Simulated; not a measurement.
```
CELL_PARAMETERS angstrom
2.80385 0.00000 0.00000
0.00000 2.80385 0.00000
0.00000 0.00000 2.80385
ATOMIC_POSITIONS crystal
Ni 0.00000 0.00000 0.00000
Ni 0.50000 0.50000 0.50000
```

Space group Im-3m; a structure from a database of computed crystals, not necessarily the ambient phase; computed pressure about −3 GPa in this cell; spin-polarised.

Level of theory: Kohn-Sham DFT of a periodic cell, PBE0, built-in PAW.

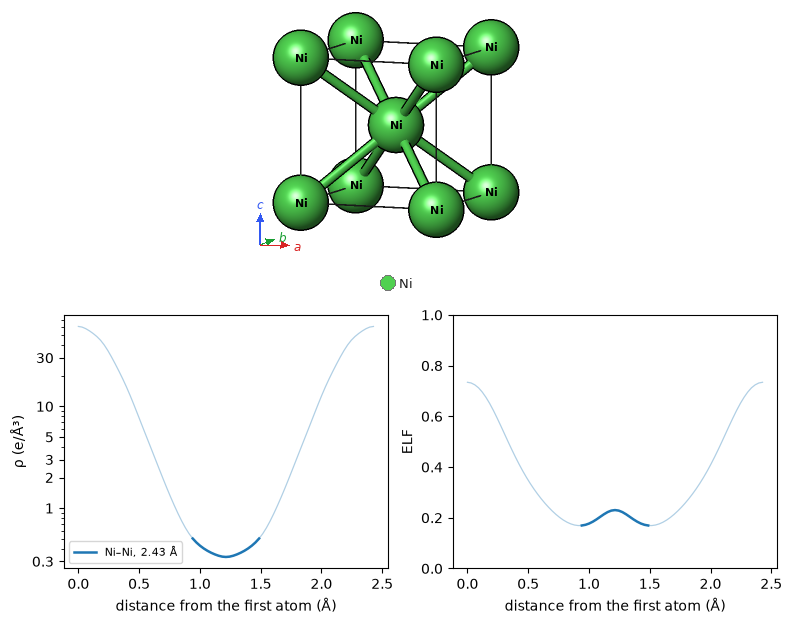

Ni. Valence charge density (pseudo) and electron localisation function along straight lines between neighbouring atoms. Thin, pale parts lie inside the atomic spheres. The structure is drawn too.

Core electrons are frozen (PAW), and the valence fields are smoothed inside the atomic spheres.

### What can be read from the curves?

Ni–Ni (2.43 Å): the density is about 0.33 e/Å³ at the midpoint; the ELF is about 0.25 at the midpoint; no localised pair shows between them.

Timing: the PBE0 single point behind this needed 59 s (wall time) on 2 threads of Intel Xeon at 2.5 GHz (Skylake/Cascade Lake), with a peak memory of 0.49 GiB. The host was shared with other jobs. The program was a development build.
